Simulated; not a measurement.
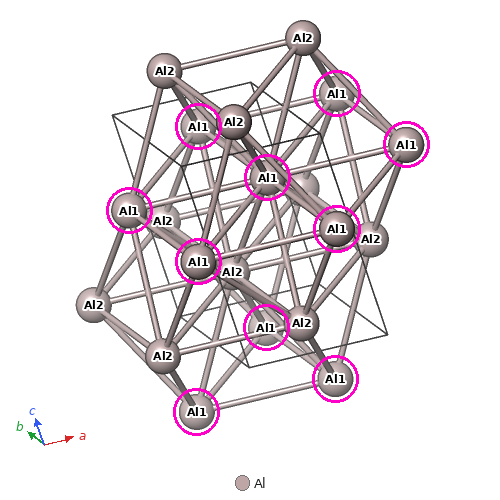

The system is Al (P6_3/mmc, No. 194; 2 atoms in the cell); the picture shows the reference structure. 
- Atom Al1 is moved over a plane while all other atoms and the cell stay fixed (its periodic images move with it) (x along [1 0 0], y along [1 2 0], z along [0 0 1] of the conventional cell).
- Coordinates scanned: (1) shift of Al1 along x; (2) shift of Al1 along y.
- Grid: 5 × 5 points; 15 points were computed and 10 follow by symmetry.
- Points are written as (first, second).
- Energies: meV per cell, counted from the lowest grid point.
- The reference cell is the one listed in the database, not relaxed at this level.
- All numbers below come from DFT PBEsol+D3(BJ), scalar-relativistic, plane waves, PAW. Settings: cutoff 420 eV, k-mesh 18×18×10 in the order of the run's cell vectors, gaussian smearing 0.15 eV, no spin polarisation.

Its coordinates:

```yaml
crystal:
  lattice:
    - [2.81246, 0.00000, 0.00000]
    - [-1.40623, 2.43566, 0.00000]
    - [0.00000, 0.00000, 4.86685]
  atoms:
    - { symbol: Al, position: [0.66667, 0.33333, 0.75000] }
    - { symbol: Al, position: [0.33333, 0.66667, 0.25000] }
```

Range: shift of Al1 along x from −0.6 to 0.6 Å; shift of Al1 along y from −0.6 to 0.6 Å.

Question: What will the energy surface look like?

Answer: The lowest grid point is at (0.0 Å, 0.0 Å). No other kind of well shows on this grid. The highest grid point, (−0.6 Å, 0.6 Å), lies 313 meV above the lowest. Near the minimum the well is nearly round, with a curvature of about 0.79 eV/Å².

| shift of Al1 along y ↓, shift of Al1 along x → | −0.6 | −0.3 | 0.0 | 0.3 | 0.6 |
| --- | --- | --- | --- | --- | --- |
| 0.6 | 313 | 133 | 65 | 133 | 313 |
| 0.3 | 225 | 80 | 26 | 80 | 225 |
| 0.0 | 122 | 34 | 0 | 34 | 122 |
| −0.3 | 72 | 50 | 41 | 50 | 72 |
| −0.6 | 115 | 161 | 180 | 161 | 115 |

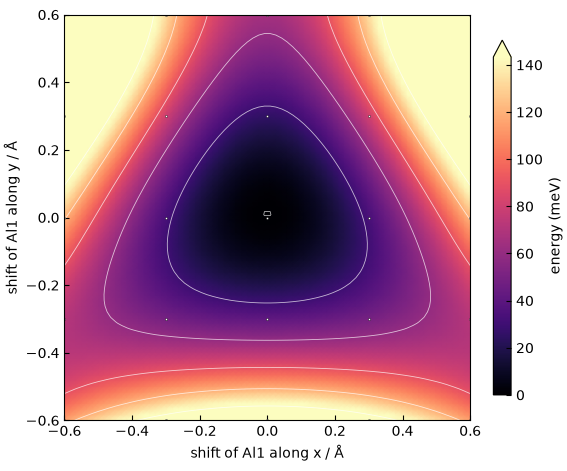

Drawn: a smooth colour map with a few white contour lines, dots at the grid points, one colour for all values above the top of the scale. Between grid points the surface is interpolated.
